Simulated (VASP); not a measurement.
# Infrared lines of GaSb

GaSb in the cubic space group F4̄3m, with a = 6.112 Å. Zone-centre modes computed with PBEsol in VASP, at the computed lattice constants. Each line is drawn with a width of 8 cm⁻¹, chosen for the plot; the lines are those of transverse modes, and the longitudinal ones of polar modes lie higher.

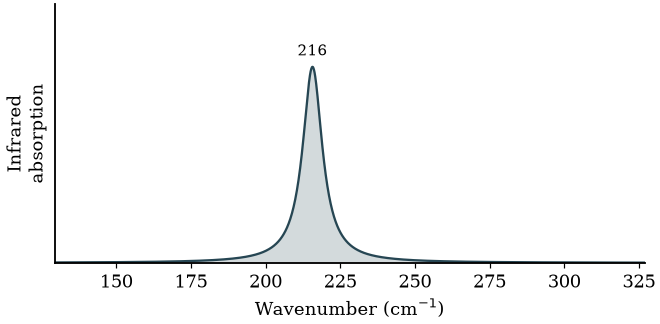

With two atoms in the primitive cell there are 3 optical modes. The two transverse ones lie at 215.7 cm⁻¹; the longitudinal one is lifted by its electric field.

Measured cost: 83 s on 8 MPI ranks of AMD EPYC 7R43 (Zen 3), shared host (VASP, DFPT phonons and dielectric response, PBEsol, GaSb, 2 atoms, k-mesh 10×10×10, cutoff 450 eV).
